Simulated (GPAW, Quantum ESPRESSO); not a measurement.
A computed Ti K-edge spectrum of one site in a crystal of Ag and Ti, with its zero at a photon energy of about 4948.3 eV (raw 4971.0 eV, less 22.7 eV of added terms; LDA puts this hole about 13 eV below PBE, itself good to a few eV). Method: Quantum ESPRESSO XSpectra, LDA, excited-electron core hole (neutral cell) in a small cell, dipole transitions, broadening that rises with energy.

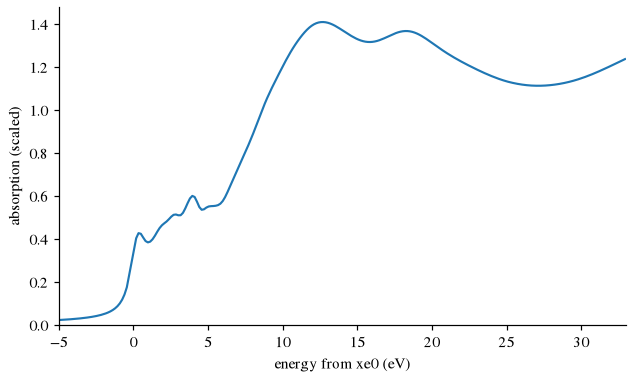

Energy from the energy zero of the input (xe0, at the border of filled and empty states); intensity scaled to a mean of 1 over the first 20 eV.

Question: Which coordination does this site have?

A K edge sees empty p states. The weak features of the first eV are p character mixed into the empty d bands; the main 4p edge lies above them. It is atom 2 of TiAg (P4/mmm), with 8 Ag at 2.89 Å and 4 Ti at 2.90 Å (cuboctahedral, site symmetry 4/mmm). Its main maxima below 30 eV lie at 0.3 eV (0.43), 3.9 eV (0.60), 12.7 eV (1.41) and 18.2 eV (1.37), with a pre-edge feature at 3.9 eV. A near-edge spectrum doesn't fix the structure by itself; it is matched against candidates. Quadrupole 1s→3d transitions, which feed the pre-edge, are not in the dipole spectrum. The holes are only 5.8 Å apart, so the shape is probably not converged with cell size; no larger cell was run here. Lifetime broadening is put in by hand, and intensities beyond about 20 eV depend on it and on the partial waves. The structure is a published determination, not relaxed.

What the underlying runs cost (LDA, TiAg, cutoff 45 Ry), on shared hosts:

| program | run | atoms | k-mesh | core hole | hardware | wall time |
| --- | --- | --- | --- | --- | --- | --- |
| Quantum ESPRESSO's pw.x | SCF | 2 | 9×9×7 | – | 4 MPI ranks of Arm Neoverse V1 | 5 s |
| Quantum ESPRESSO's pw.x | SCF | 8 | 6×6×6 | XCH | 4 MPI ranks of Arm Neoverse V1 | 2 min |
| Quantum ESPRESSO's xspectra.x | a stored spectrum broadened anew | 8 | 6×6×6 | XCH | 1 thread of Arm Neoverse V1 | 5 s |

Each time is that of one step. Some steps read the files of earlier runs, which need not all be listed here.

[Hosts, paths, dates, database ids (printed as entryN), source tags and the programs' standing remarks are cut or masked in the printed files.]

[Lists of maxima count a maximum above −3 eV only where it reaches 4 % of the highest in the window and stands out from its surroundings by 2 % of it (1.5 % where it reaches 55 %); shoulders and weaker maxima are passed over, and of the rest the first, up to two pre-edge ones and the few strongest are named.]

[This study's Quantum ESPRESSO runs used version 7.5.]
